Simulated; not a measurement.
# BeH2 (Ibam): V_Be (site 2), q = 0, part 2 of 2

Aim: the structure, spin and electronic states of V_Be (site 2) in BeH2 (Ibam) with charge 0. The model is a cell of 72 host atoms with 1 Be taken out.

Plane-wave PAW DFT, PBEsol; relaxation and single points of a defect supercell.

So far: The starting structure; Geometry, PBEsol.

## Step 2: Geometry, PBEsol (continued)

Level of this step: plane-wave PAW DFT, PBEsol; relaxation of all atoms of a defect supercell.

The steps of the relaxation:

```tsv
step	energy less that of the first step (eV)	largest force component (eV/Å)
1	0.0000	1.0843
2	-0.9073	0.5581
3	-1.4824	0.5393
4	-2.0065	0.6271
5	-2.4690	0.5669
6	-2.6137	0.6624
7	-2.6632	0.1419
8	-2.6323	0.2108
9	-2.6994	0.0807
10	-2.7009	0.0309
11	-2.7016	0.0216
12	-2.7017	0.0178
```

Relaxation step 8 was tried and not accepted.

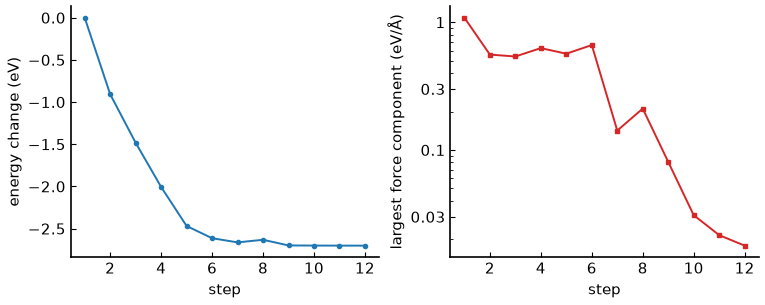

Energy and largest force along the relaxation.

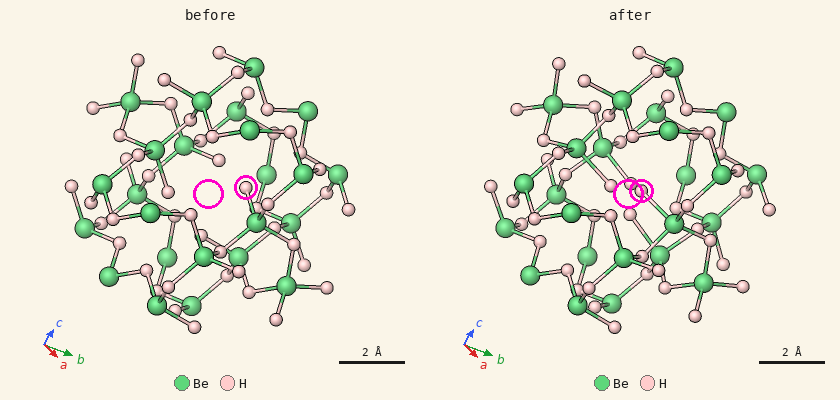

Before and after: the atoms that start within 5 Å of the centre. H36, which moves most, is ringed if it is among them. A ring with no atom in it marks the empty centre.

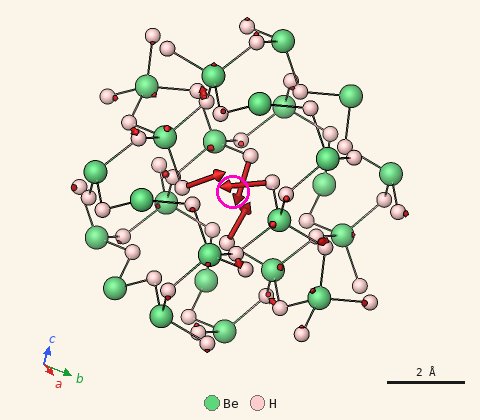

Displacements in the relaxation from the typed sites near the centre, exaggerated, the mean shift taken out; the longest in the cell stands for 0.82 Å. A ring marks the centre wherever it is empty.

The atoms that moved most (Å, from the sites as typed, ahead of the random displacement, the mean shift of all atoms taken out):

```tsv
atom	dx	dy	dz	length
H36	-0.658	0.342	-0.354	0.821
H64	0.644	0.347	0.353	0.812
H32	0.645	-0.295	-0.363	0.796
H27	-0.637	-0.301	0.353	0.788
H45	-0.064	0.031	0.174	0.188
H43	0.060	0.034	-0.162	0.176
H61	0.017	-0.087	-0.143	0.168
H68	-0.020	-0.083	0.139	0.163
```

The largest force component ends at 0.0178 eV/Å, within the tolerance of 0.02 eV/Å. The energy fell by 2.70 eV, counted from the randomly displaced start.

Neighbours of the ideal centre at the end:

```tsv
atom	distance (Å)
H32	1.180
H27	1.191
H36	1.224
H64	1.234
Be20	2.472
Be19	2.486
Be9	2.495
Be12	2.503
```

## Step 3: Levels and charges at this geometry

Defect states can disperse in a cell of this size, so the energy is taken again at a 2×2×2 shifted mesh, on the relaxed structure. This run also reports how far each state near the gap is spread, and the spin density at the nuclei.

The sampling is now a 2×2×2 shifted mesh.

Input file q0_M2.point/input.yaml:

```yaml
crystal:
  checkpoint: "../q0_M2.relax.run"
  host: checkpoint
basis:
  ecutwfc: 420
  xc_grid: 2
hamiltonian:
  xc: pbesol
kpoints:
  mp_grid: { grid: [2, 2, 2], shift: [0.5, 0.5, 0.5] }
magnetization:
  spin_polarized: true
  initial_magnetization: 2
  spin_locking: { lock_magnetization: hard }
scf:
  occupations: { method: fermi_dirac, width: 0.01 }
  max_iter: 100
output:
  forces: true
  eigenvalues: true
  charged_corrections:
    epsilon: [3.63, 3.74, 3.59]
    static_epsilon: [4.37, 5.16, 5.26]
    defect_position: [0.125, 0.625, 0.875]
  eigenstates: { localisation: true }
  populations: true
  efg: {}
  band_densities: [{ bands: [v1, v1] }, { bands: [c1, c1] }]
  write_density: true
  write_potential: true
  volumetric_format: npy
checkpoint:
  read: "../q0_M2.relax.run"
  write: "../q0_M2.point.run"
  compress: false
  write_wavefunctions: false
  write_every: 100000
```

Run with:

```bash
dft run input.yaml --threads 4 --pin off --max-ram 7536MiB --backend cpu --events-out ev --progress --plain --runs-dir out
```

Numbers of over 12 decimals in the logs are rounded to 6 here.

Output:

```text
[...]
crystal.checkpoint: the structure is that of <dir>, a `relax` run, at its step 12: its result, under pbesol at a charge of 0 e; 71 atoms read, 0 with a starting moment; crystal.structure_sha256 for this input is
[...]
Crystal: 71 atoms, lattice volume = 527.207 Å³
Basis set: ecut = 420 eV, 10305 PW (Γ), exchange–correlation on 160×120×144 points (8 copies of the dense FFT grid, shifted against one another)
Bands: 119, of which v1, the nominal top of the filled ones, is band 47 counted from 1 (46 counted from 0)
Symmetry: 1 space group operations
[...]
k-points: 4 of 8 (time reversal used)
[...]
Starting moments: Σ|m| = 2 μB on 71 of 71 sites; this step starts from the density that it was given
[...]
iter 1 solved again at ethr=1.96e-6 eV; its pass at ethr=3.10e-3 eV (dr2=1.85e-3 eV) is discarded
[...]
SCF iter   5: F=-2827.159254 eV  HF=-2827.159254 eV  |F-HF|=1.78e-8  |Δ(HF+E_count)|=   4.14e-7  Δρ=7.93e-7 (↑7.93e-7 ↓7.28e-7)  dr2=1.32e-8  dr2_m=6.15e-10  M=2.000 μB ∫|m|=2.080 μB  ethr=1.06e-10  ⟨swp⟩=11.4  Hψ=5022  notcnv=0
SCF 1 converged in 5 iterations: F = -2827.159254 eV  dr2 = 1.32e-8
[...]
SCF converged after 5 iterations
Magnetization: 2.0000 μB (48.0000 up, 46.0000 down)
Absolute magnetization: 2.0801 μB (∫|ρ↑−ρ↓|, with the PAW one-centre terms)
[...]
Per-site moments (μB) at R_I (Å): [(1.7659918259637444e-5, 0.591753), (0.000546459, 0.593426), (1.7505987371917028e-5, 0.591335), [... 68 left out ...]
Free energy (F): -2827.159254 eV
[...]
Internal energy: -2827.159254 eV  (E = F + TS)
E sigma→0 (E₀):  -2827.159254 eV
Fermi energy:    1.958533 (↑ 2.920191, ↓ 0.471469) eV
[...]
--- Forces (eV/Å), atoms counted from 1 ---
  atom   1  Be    -0.00921429     0.00151247     0.01351288
  atom   2  Be    -0.01016323     0.01413052     0.02245725
  [... 6 atoms left out ...]
  atom   9  Be     0.01722007     0.00477149     0.01858290
  [... 2 atoms left out ...]
  atom  12  Be    -0.01611307     0.02717513    -0.00537561
  [... 6 atoms left out ...]
  atom  19  Be     0.01389964    -0.04389932     0.00683277
  atom  20  Be     0.00340462    -0.01603804     0.01496859
  [... 6 atoms left out ...]
  atom  27  H      0.00739820     0.01840925    -0.00569818
  [... 4 atoms left out ...]
  atom  32  H     -0.00884366     0.00977521     0.00796046
  [... 3 atoms left out ...]
  atom  36  H      0.02775819    -0.01053850     0.01662606
  [... 11 atoms left out ...]
  atom  48  H     -0.00632768    -0.00830456     0.00068317
  [... 3 atoms left out ...]
  atom  52  H      0.00146260    -0.04428728    -0.00600386
  [... 11 atoms left out ...]
  atom  64  H     -0.02596905    -0.02218689    -0.01474141
  [... 7 atoms left out ...]
  max |Σ_I F_I| component: 1.53e-5 eV/Å
--- PAW observables at the nuclei: V_zz in 10²¹ V/m², potentials from the cell's mean, atoms counted from 1 ---
  [... 16 lines on atoms farther from the defect left out ...]
  atom   9  Be V_zz =    +0.225499   η = 0.1062   by run symmetry: allowed
            electrostatic potential = -235.830392 V   contact ρ = 235.903735 e/Å³   contact ρ_s (e/Å³): all electrons +0.437334, valence +0.481685
  [... 4 lines on atoms farther from the defect left out ...]
  atom  12  Be V_zz =    +0.229108   η = 0.1405   by run symmetry: allowed
[...]
atom  19  Be V_zz =    +0.230425   η = 0.1966   by run symmetry: allowed
[...]
atom  20  Be V_zz =    +0.228162   η = 0.1641   by run symmetry: allowed
[...]
atom  27  H  V_zz =    +1.081630   η = 0.1996   by run symmetry: allowed
[...]
atom  32  H  V_zz =    +1.078426   η = 0.2010   by run symmetry: allowed
[...]
atom  36  H  V_zz =    +1.121339   η = 0.1753   by run symmetry: allowed
[...]
atom  48  H  V_zz =    +1.165776   η = 0.5609   by run symmetry: allowed
[...]
atom  52  H  V_zz =    +1.146843   η = 0.5673   by run symmetry: allowed
[...]
atom  64  H  V_zz =    +1.121597   η = 0.1763   by run symmetry: allowed
[...]
--- Band table (eV; the first three rows and the last of 8) ---
[...]
[... further k-points left out ...]
--- Löwdin populations: 71 sites ---
  site symbol       q [e]    m [muB]
     0     Be      0.5808     0.0001
     1     Be      0.5785     0.0032
  [... 6 atoms left out ...]
     8     Be      0.5979     0.0749
  [... 2 atoms left out ...]
    11     Be      0.5982     0.0741
  [... 6 atoms left out ...]
    18     Be      0.5974     0.0725
    19     Be      0.5976     0.0735
  [... 6 atoms left out ...]
    26      H      1.2255     0.2664
  [... 4 atoms left out ...]
    31      H      1.2246     0.2663
  [... 3 atoms left out ...]
    35      H      1.2234     0.2634
  [... 11 atoms left out ...]
    47      H      1.5885     0.0030
  [... 3 atoms left out ...]
    51      H      1.5876     0.0030
  [... 11 atoms left out ...]
    63      H      1.2236     0.2638
  [... 7 atoms left out ...]
  spilling = 0.065137 (of n_electrons = 94.000000)
--- Band densities, each state counted as filled ---
  window                                       electrons  max residual (eV)  cut levels
  bands: [v1, v1]                    1.000000 + 1.000000             5.0e-4           0
  bands: [c1, c1]                    1.000000 + 1.000000             4.6e-4           0
```

It took 36 s on 4 threads of Arm Neoverse V1, shared host; peak memory 1.7 GiB; 2.3 min of CPU time.

Under PBEsol at a 2×2×2 shifted mesh the largest force component on this structure is 0.08 eV/Å.

States next to the filling edge at the first k-point, on the run's own zero (eigenstates.tsv). The participation number counts the atoms that a state is spread over, of 71; bands count from 0.

```tsv
spin	band	energy (eV)	occupation	participation	largest share on	share
down	40	-1.835	1.00	38.9	H66	0.06
down	41	-1.779	1.00	43.0	H58	0.05
down	42	-1.754	1.00	43.6	H44	0.05
down	43	-1.716	1.00	46.5	H60	0.04
down	44	-1.526	1.00	46.5	H52	0.05
down	45	-1.252	1.00	55.6	H43	0.04
down	46	2.222	0.00	15.0	H64	0.11
down	47	2.908	0.00	15.1	H32	0.11
down	48	4.247	0.00	64.7	H52	0.02
down	49	4.621	0.00	50.8	H60	0.04
down	50	4.680	0.00	62.1	H40	0.03
up	42	-1.787	1.00	48.0	H45	0.04
up	43	-1.744	1.00	41.5	H58	0.06
up	44	-1.559	1.00	47.0	H52	0.05
up	45	-1.294	1.00	56.8	H43	0.03
up	46	1.021	1.00	13.6	H64	0.12
up	47	1.694	1.00	12.4	H32	0.13
up	48	4.117	0.00	63.9	Be19	0.03
up	49	4.546	0.00	56.2	H60	0.03
up	50	4.599	0.00	63.1	H40	0.03
up	51	4.713	0.00	51.2	H51	0.03
up	52	4.791	0.00	61.1	H41	0.04
```

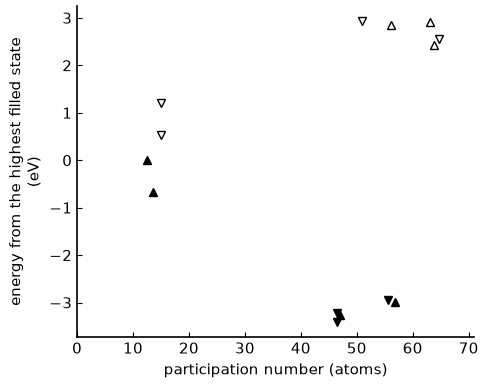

States next to the filling edge at the first k-point: energy against spread. Filled marks are occupied, open marks empty; triangles up and down are the spins.

Under PBEsol at the first k-point of a 2×2×2 shifted mesh, the highest filled state is spin up, spread over 12 of 71 atoms, and the lowest empty one, 0.53 eV above it, is spin down, spread over 15 of 71 atoms.

Löwdin populations of the atoms near the centre, and their excess over far atoms of the same element, which can also hold differences between inequivalent host sites (the log counts sites from 0):

```tsv
atom	distance from the centre (Å)	electrons	excess
H32	1.18	1.225	-0.358
H27	1.19	1.225	-0.357
H36	1.22	1.223	-0.359
H64	1.23	1.224	-0.359
Be20	2.47	0.598	0.019
Be19	2.49	0.597	0.019
Be9	2.49	0.598	0.019
Be12	2.50	0.598	0.019
```

The largest moments in the atoms' spheres: H32 0.04, H27 0.04, H64 0.04, H36 0.04, Be9 0.04, Be12 0.04 μB.

Isotropic hyperfine couplings from the contact spin densities (Fermi contact term with core polarisation, no dipolar part), the largest:

```tsv
atom	isotope	distance from the centre (Å)	contact spin density (e/Å³)	A (MHz)
H27	1H	1.19	0.377	124.9
H32	1H	1.18	0.377	124.9
H64	1H	1.23	0.368	122.0
H36	1H	1.22	0.368	121.8
Be20	9Be	2.47	0.439	-20.4
Be9	9Be	2.49	0.437	-20.4
Be12	9Be	2.50	0.434	-20.2
Be19	9Be	2.49	0.434	-20.2
H53	1H	3.61	0.0164	5.4
H49	1H	3.60	0.0160	5.3
```

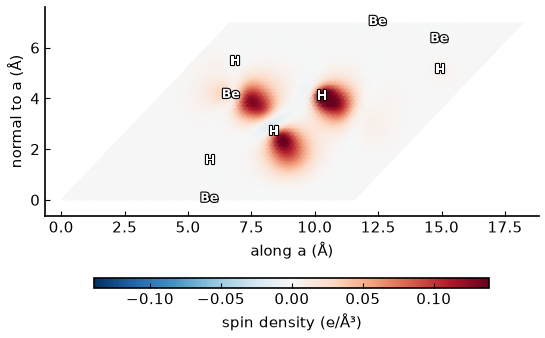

Spin density in the ac plane at fractional y = 0.625, through the centre, with atoms of Be and H within 0.45 Å of it.

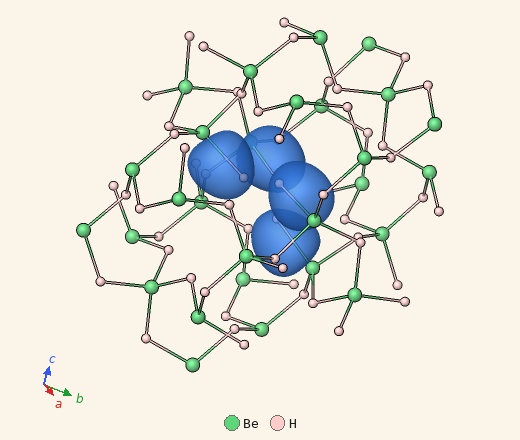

Surface of spin density = 0.043 e/Å³, which holds about 50 % of the integral of its size. Atoms within 5.5 Å of the centre are drawn.

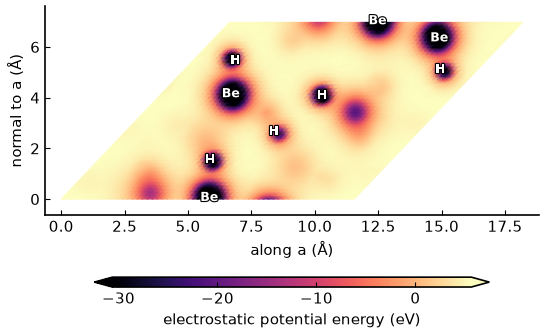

Electrostatic potential energy in the ac plane at fractional y = 0.625, through the centre, with atoms of Be and H within 0.45 Å of it. With pseudopotentials it is smooth inside the atoms' cores, unlike the true potential.

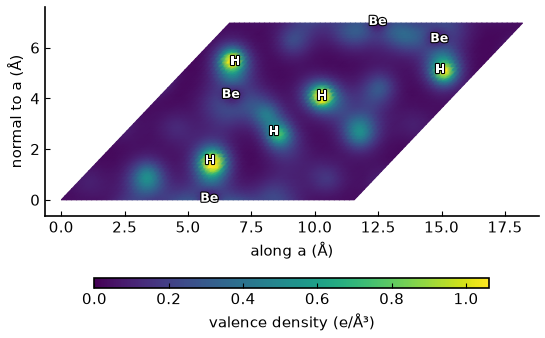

Valence density in the ac plane at fractional y = 0.625, through the centre, with atoms of Be and H within 0.45 Å of it. It is the smooth field of the valence electrons, not physical close to the nuclei.

## Step 4: Results

```json
{"charge": "0", "total moment": "2.00 μB, locked in the input", "energy over the lowest state of this charge, uncorrected": "2.54 eV", "energy gained in the first finished relaxation of this state as set up": "2.70 eV, from the randomly displaced start", "largest displacement from the ideal sites": "0.82 Å", "atoms nearest to the centre": "H 1.18, H 1.19, H 1.22, H 1.23, Be 2.47, Be 2.49, Be 2.49, Be 2.50 Å", "highest filled state at the first k-point": "spin up, spread over 12 of 71 atoms", "lowest empty state at the first k-point": "0.53 eV above it, spin down, spread over 15 of 71 atoms", "largest contact hyperfine coupling": "125 MHz (1H, H27)"}
```

What this shows: At charge 0 the cell relaxes by 2.70 eV from its start (a figure that depends in part on that start) in its first finished relaxation; after the last one (PBEsol) atoms stand up to 0.82 Å from the ideal sites; at the first k-point the highest filled state is spread over 12 of 71 atoms and the lowest empty one lies 0.53 eV above it. Another run of this charge, with another spin or start, lies 2.54 eV lower under PBEsol at a 2×2×2 shifted mesh, so this is not the ground state. The energy fell by 2.702 eV from the randomly displaced start; against the sites as typed, H36 ends farthest off, by 0.82 Å, once the mean shift is taken out. Limits: the images are only 8.0 Å apart; PBEsol makes the gap too small and tends to spread out bound carriers.

[Logs are printed without paths, hosts, clocks, repeated set-up lines and the standing remarks that a program may print on its own settings, such as how far it seeks lower states.]

[Hosts, paths, dates, database ids (printed as entryN), source tags and the programs' standing remarks are cut or masked in the printed files.]

[A defect's name tells the site on which it was built; relaxed atoms can leave that site.]

[For some hosts the program warned that the k-mesh of the response run may be too coarse for force constants and the static dielectric constant; such warnings are not shown here.]
